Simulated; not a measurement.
## KBr (Pm-3m): vibrational entropy S against temperature, fitted and tested on a withheld row

System: KBr (Pm-3m), 1 K and 1 Br in the cell. Cell as run: a = 3.828, b = 3.828, c = 3.828 Å, angles 90.0, 90.0, 90.0°, 2 atoms. From the study “KBr (Pm-3m): from the cell to its phonons”.

Method: DFT LDA, scalar-relativistic, plane waves, PAW; PAW set soft_1. Settings shared by all rows: cutoff 420 eV, 8×8×8 k-mesh, 4×4×4 q-mesh, fixed occupations, PAW set soft 1. Without the field, the optical modes at Γ form one degenerate level at 106 cm⁻¹. With the macroscopic field of the longitudinal modes the top of the zone-centre spectrum lies at 163 cm⁻¹, against 106 cm⁻¹ without it. These are harmonic frequencies at zero temperature: anharmonic shifts, linewidths and thermal expansion are left out.

Harmonic thermodynamic functions per atom, from the density of states. Interpolated from a 4×4×4 q mesh.

The table, with one value held back:

```
temperature (K)  vibrational entropy S (J/mol-atom/K)
              0                                  0.00
             50                                  8.15
            100                                 20.76
            200                                 36.62
            300                                 46.46
            400                                     ?
            500                                 59.05
            600                                 63.57
            700                                 67.40
            800                                 70.72
            900                                 73.66
           1000                                 76.28
```

What vibrational entropy S should the row at temperature = 400 K hold? Fit a suitable law to the other rows.

**Law.** At high temperature the harmonic entropy is S = 3R [ln(T/θ₀) + 1] + b/T², with kθ₀ the geometric mean of ħω, so S − 3R ln T is a straight line in 1/T² (3R = 24.943 J/(mol K), T in K). Only rows from 300 K up are used. In symbols, S − 3R ln T = c0 + c1 (10⁴/T²), with vibrational entropy S in J/mol-atom/K.

**Fit.** Least squares on 7 rows: the means are 0.0338953 for 10⁴/T² and -95.9753 for S − 3R ln T; the sums about the means are Sxx = 0.00758787 and Sxy = 0.0159692. So c1 = Sxy/Sxx = 2.1046 and c0 = -95.9753 − c1 × 0.0338953 = -96.0467.

```csv
temperature (K),10⁴/T²,S − 3R ln T,computed,fit,computed − fit
300,0.11111,-95.8117,46.46,46.459,0.001
500,0.04,-95.9635,59.05,59.051,-0.001
600,0.027778,-95.9912,63.57,63.573,-0.003
700,0.020408,-96.0062,67.40,67.402,-0.002
800,0.015625,-96.0169,70.72,70.723,-0.003
900,0.012346,-96.0149,73.66,73.654,0.006
1000,0.01,-96.0229,76.28,76.277,0.003
```

The intercept is 3R (1 − ln θ₀), so θ₀ = exp(1 − c0/3R) = 128 K, or 88.8 cm⁻¹.

**Prediction.** At temperature = 400 K, 10⁴/T² = 0.0625, the fit gives S − 3R ln T = -95.9152, so the law predicts 53.532 J/mol-atom/K. The computed value is 53.53 J/mol-atom/K, within one unit of its last digit of the prediction. The row lies between fitted rows, so this is an interpolation.

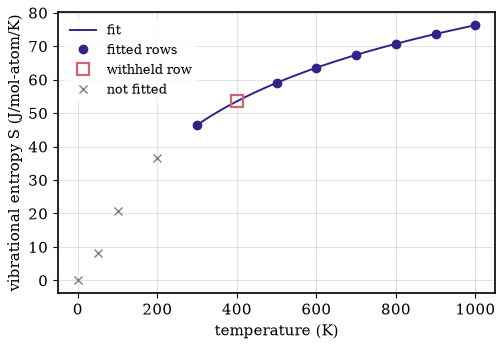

The rows, the fitted law and the withheld row.

Measured cost: 68 s on 4 threads of Arm Neoverse V2, shared host (DFPT phonons, LDA, KBr, 2 atoms, k-mesh 8×8×8, cutoff 420 eV, q-mesh 4×4×4).

[Logs are printed without paths, hosts, clocks, repeated set-up lines and the standing remarks that a program may print on its own settings, such as how far it seeks lower states.]

[Hosts, paths, dates, database ids (printed as entryN), source tags and the programs' standing remarks are cut or masked in the printed files.]
